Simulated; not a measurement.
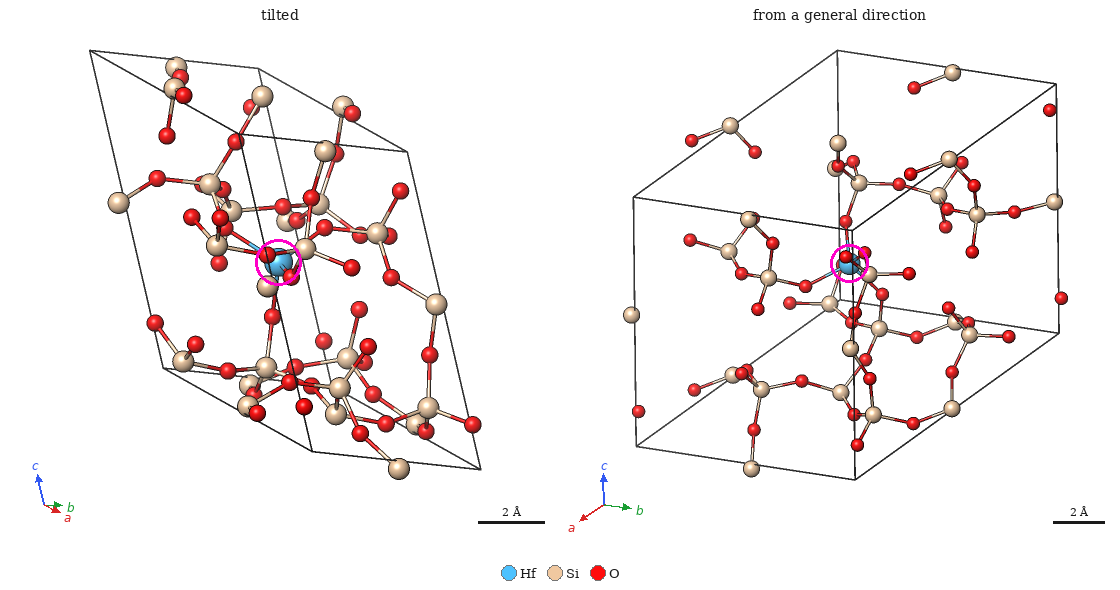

Figure: ball-and-stick view slightly off an axis and from a general direction. The supercell is drawn as a box. The host is SiO2, in a cell of 48 sites, and the cell carries a charge of +1. A ring marks the defect's site.

Q: What kind of defect was put in?

A: Hafnium on a silicon site (a substitutional impurity). It is bonded to four O in a tetrahedral arrangement at about 1.9 Å.

Electronic-structure method: unnamed code, DFT PBE, scalar-relativistic, plane waves, PAW. Parameters: a 420 eV plane-wave basis, a 2×2×2 mesh of k-points, Gaussian smearing of 0.01 eV, collinear spins.

Q: Is the defect spin-polarised?

A: Yes, a net moment of 1.0 μB per cell in this solution.

The atoms were relaxed in the host's cell with the program, DFT PBE, scalar-relativistic, plane waves, PAW.

The PBE relaxation behind this (48 atoms in its input) took 4.3 min (wall time) on 4 threads of Intel Xeon Platinum 8488C (Sapphire Rapids), with a peak memory of 3.1 GiB. The machine was shared with other jobs. The program was a development build.
